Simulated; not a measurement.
# How the lattice of BaO takes up heat

BaO in the hexagonal space group P6₃/mmc; a = 3.703 Å and c = 6.472 Å. The phonons behind the curve were computed with LDA from force constants that density-functional perturbation theory gave on 3 × 3 × 2 wavevectors (a plane-wave cutoff of 420 eV and 9 × 9 × 4 k-points), at the computed lattice constants.

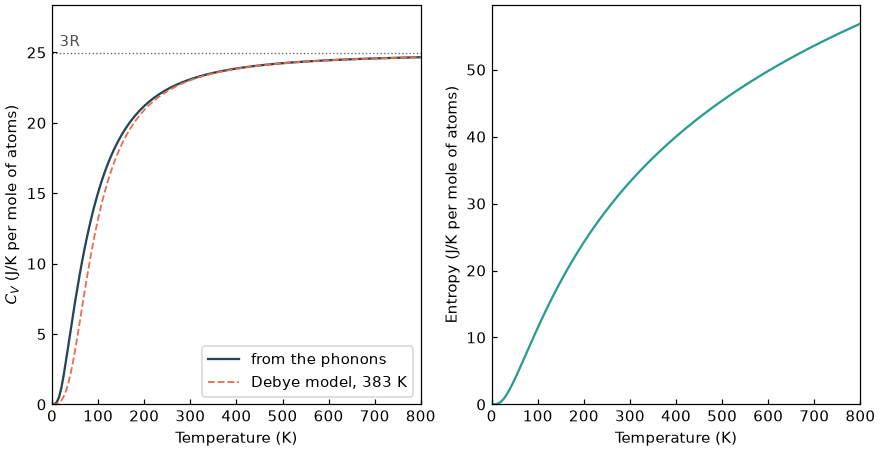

At 300 K the heat capacity is 23.1 J/K per mole of atoms, 93 % of the classical 3R = 24.9. It passes half of the classical value at 80 K. The highest phonon frequency is 440 cm⁻¹, which corresponds to 633 K: far below that temperature the stiffest modes are hardly excited. The dashed line is a Debye model with 383 K, taken from the second moment of the spectrum. It departs most near 55 K, where it is 3.5 J/K lower than the sum over the computed modes. The vibrational entropy at 300 K is 33.2 J/K per mole of atoms. The calculation is harmonic and at constant volume, so a measured heat capacity at constant pressure lies somewhat higher at high temperature.

BaO normally takes another structure (Fm3̄m).

Cost of the run (DFPT phonons, LDA, BaO, 4 atoms, k-mesh 9×9×4, cutoff 420 eV, q-mesh 3×3×2): 5.9 min of wall time on 2 threads of Intel Xeon Platinum 8488C (Sapphire Rapids), shared host.
